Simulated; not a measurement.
# How the magnetic order of Ni melts

Nickel (Ni) in the cubic space group Fm3̄m, with a = 3.524 Å. Classical Heisenberg spins (512 of them), simulated by Monte Carlo with exchange couplings computed with PBEsol.

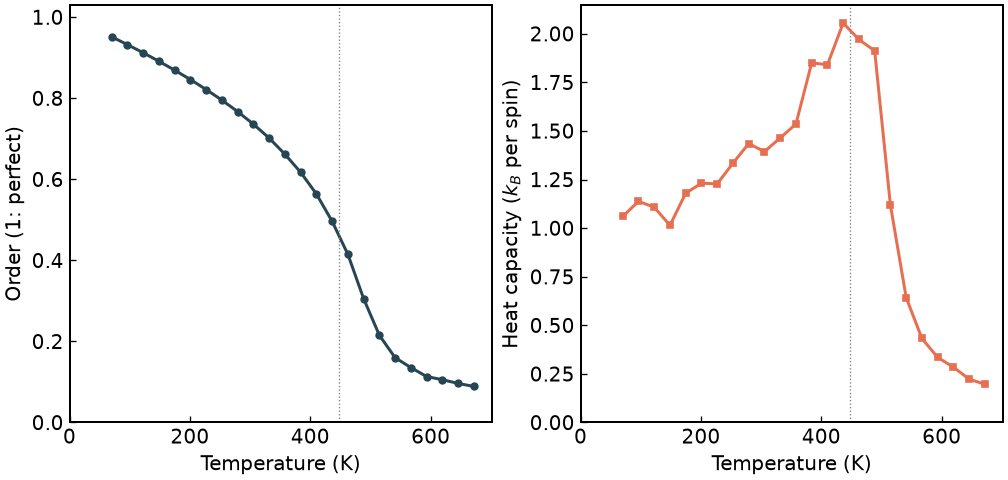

The heat capacity peaks near 448 K, where the ferromagnetic order breaks down. Mean-field theory with the same couplings puts the transition at 579 K, about 30 % higher, because it leaves out the fluctuations of neighbouring spins. The measured transition lies at 627 K. Above the peak a little order remains because the simulated piece of crystal is finite, and the scatter of the points is statistical. Towards low temperature the heat capacity tends to one k_B per spin, not to zero: the spins are classical vectors.

The run (SCF, exchange couplings and bands, from a saved state, PBEsol, spin-polarised, Ni, 1 atom, k-mesh 20×20×20, cutoff 420 eV) took 2.2 min on 4 threads of AMD EPYC 9R14 (Zen 4), shared host. The earlier runs whose files it reads are not counted.
